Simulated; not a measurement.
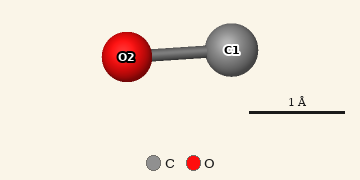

Figure 1. The structure as given in the input (ball-and-stick view, seen at a tilt; atoms are numbered from 1 in the order of the input). Bond lengths as drawn: C–O 1.12 Å.

# Run report: CO, geometry relaxation

- system: CO
- method: RKS PBE0-D4/def2-TZVP

Figures and captions count atoms from 1; the log counts them from 0 in places.

**Input**
```yaml
crystal:
  periodic: [false, false, false]
  atoms:
    - {symbol: C, position_ang: [0.447386, 0.137587, -3.192177]}
    - {symbol: O, position_ang: [0.623706, -0.913809, -2.837171]}
basis:
  gaussian: {orbitals: def2-TZVP}
hamiltonian: {xc: pbe0, dispersion: d4}
relax: {f_tol: 0.005, max_steps: 200}
```

Run on 4 threads of Intel Xeon, 31 GiB of memory available, shared host.

Launch command:
```bash
dft run in.yaml --threads 4 --pin off --events-out ev --progress --plain --max-ram 9574MiB
```

**Log**
```
Functional definition: PBE0
  name "PBE0"
  cite "Adamo & Barone, J. Chem. Phys. 110, 6158 (1999) doi:10.1063/1.478522"
  cite "Perdew, Burke & Ernzerhof, Phys. Rev. Lett. 77, 3865 (1996) doi:10.1103/PhysRevLett.77.3865"
  parent pbe
  parameter a = 0.25
  parameter kappa = 0.804
  parameter beta = 0.06672455060314922
  exchange = (1 - a)*pbe_x(kappa = kappa, mu = beta*pi^2/3) + a*exact_x
  correlation = pbe_c(beta = beta)
331 factors; their error is unknown
mean field evaluation 1: about -3079.5649 eV, gradient 3.3e1 eV
mean field evaluation 2: about -3075.8076 eV, gradient 5.7e1 eV
mean field evaluation 4: about -3081.1592 eV, gradient 6.3e-1 eV
mean field evaluation 8: about -3081.1718 eV, gradient 1.5e-1 eV
mean field -3081.17184083 eV, -113.2309766572 hartree, gradient 2.3e-5 eV, S^2 0.000000; 0 other end points of the search recorded, 0 dependent functions left out
the calculation of the forces begins
reference -3081.17185678 eV, -113.2309772432 hartree; 7, 7 occupied and 55, 55 virtual orbitals, 331 factors
relax step   1: F+E_penalty+E_count = -3081.18044042 eV  Δ(F+E_penalty+E_count) = +0.000e0 eV  max|allowed force component| = 2.920e-2 eV/Å  Δτ_max = 0.0000 Å  (23 SCF iters, accepted)
these checks for a lower state are left out or cut short: starts, cluster_reference, orbital_swaps, neighbouring_geometries, increment
331 factors; their error is unknown
mean field evaluation 16: about -3081.1600 eV, gradient 1.5e-1 eV
mean field -3081.17184466 eV, -113.2309767981 hartree, gradient 1.9e-5 eV, S^2 0.000000; 0 other end points of the search recorded, 0 dependent functions left out
the calculation of the forces begins
reference -3081.17186061 eV, -113.2309773841 hartree; 7, 7 occupied and 55, 55 virtual orbitals, 331 factors
relax step   2: F+E_penalty+E_count = -3081.18044427 eV  Δ(F+E_penalty+E_count) = -3.853e-6 eV  max|allowed force component| = 5.103e-4 eV/Å  Δτ_max = 0.0001 Å  (28 SCF iters, accepted)
331 factors; their error is unknown
mean field evaluation 32: about -3075.8173 eV, gradient 5.7e1 eV
mean field -3081.17184466 eV, -113.2309767981 hartree, gradient 1.9e-5 eV, S^2 0.000000; 1 other end points of the search recorded, 0 dependent functions left out
the calculation of the forces begins
reference -3081.17186061 eV, -113.2309773841 hartree; 7, 7 occupied and 55, 55 virtual orbitals, 331 factors
Total energy: -3081.18046022 eV, -113.2312934138 hartree
Atom 0 at     0.447406     0.137469    -3.192137 Å, force    -0.000086     0.000510    -0.000172 eV/Å
Atom 1 at     0.623686    -0.913691    -2.837211 Å, force     0.000086    -0.000510     0.000172 eV/Å
Dipole moment:     0.004174    -0.024889     0.008404 e Å
```

**Trajectory as extended XYZ (Å, eV, eV/Å), 2 frames, from step=1 to step=2**
```
2
Properties=species:S:1:pos:R:3:forces:R:3 step=1 energy=-3081.18044
C     0.4474    0.1376   -3.1922    0.0049  -0.0292   0.0099
O     0.6237   -0.9138   -2.8372   -0.0049   0.0292  -0.0099
2
Properties=species:S:1:pos:R:3:forces:R:3 step=2 energy=-3081.18044
C     0.4474    0.1375   -3.1921   -0.0001   0.0005  -0.0002
O     0.6237   -0.9137   -2.8372    0.0001  -0.0005   0.0002
```

**Results in brief**

```csv
quantity,value
outcome,converged
total energy,−3081.1805 eV
mean-field energy,−3081.1719 eV
dispersion energy,−0.0086 eV
SCF solution under orbital rotations,stable
largest force (length of the vector) at the end,0.001 eV/Å
dipole moment,0.13 D
wall time,0.65 s (CPU time 1.7 s)
peak memory,0.49 GiB
```
